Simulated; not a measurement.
# The band structure of MgH₂O₂

A single layer of MgH₂O₂ with a hexagonal cell, 4.0 Å from its lowest to its highest nuclei, with a = 3.185 Å in the plane. These bands were computed with PBE (a plane-wave cutoff of 420 eV and 10 × 10 × 1 k-points). Zero is the top of the valence band.

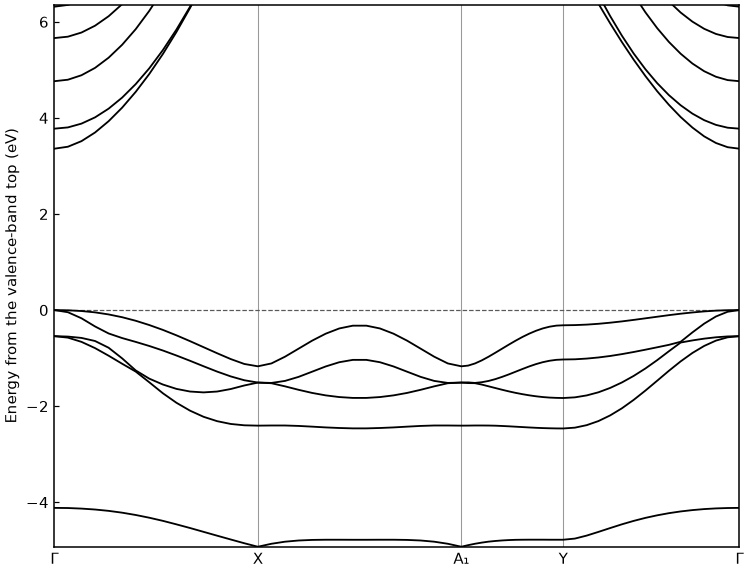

Both band edges lie at Γ on this path. The smallest gap on the path, 3.36 eV, is a vertical one to within 0.01 eV. The top valence bands (4 of them) reach down to −2.5 eV. PBE as a rule gives too small a gap, so the measured one is probably larger.

```
point  highest filled (eV)  lowest empty (eV)  difference (eV)
    Γ                 0.00               3.36             3.36
    X                −1.17               8.63             9.80
   A₁                −1.17               8.63             9.80
    Y                −0.32               7.41             7.73
```

Some of these levels lie outside the frame of the plot.

Run time: 2.1 s on 4 threads of Arm Neoverse V2, shared host (SCF and bands, PBE, MgH2O2, 5 atoms, k-mesh 10×10×1, cutoff 420 eV).
